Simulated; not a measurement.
# Magnons of CrO₂

CrO₂ (space group P4₂/mnm, No. 136), with a = 4.421 Å and c = 2.917 Å. Magnons computed with PBEsol with a Hubbard term (U − J = 3.5 eV on Cr, a chosen value on which the result depends), from exchange couplings between the atomic moments.

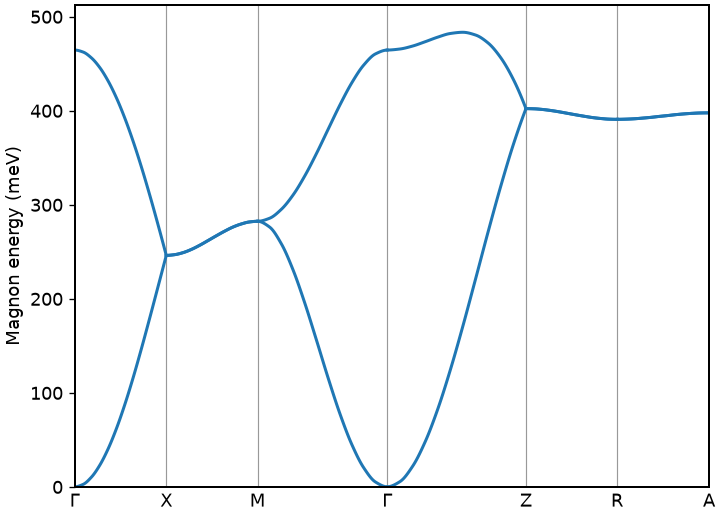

The order computed is ferromagnetic, with moments of 1.98 μB on Cr. It is the lowest of the few orders that were tried for this material, which needn't be the order found in nature. Two branches, one for each magnetic atom of the cell, reach up to 483.4 meV, between Z and Γ, about 45 % of the way from Z. From Γ towards X the lowest branch starts as the square of the wavevector, as it should in a ferromagnet; the stiffness in that direction is about 620 meV Å². Spin–orbit coupling, which would open a small gap at Γ, and the damping by electron–hole excitations are left out. In a metal that damping can wash out the upper part of the spectrum.

The run (SCF, exchange couplings and bands, from a saved state, PBEsol+U, spin-polarised, CrO2, 6 atoms, k-mesh 8×8×10, cutoff 420 eV) took 23 min on 4 threads of Arm Neoverse V2, shared host. The earlier runs whose files it reads are not counted.
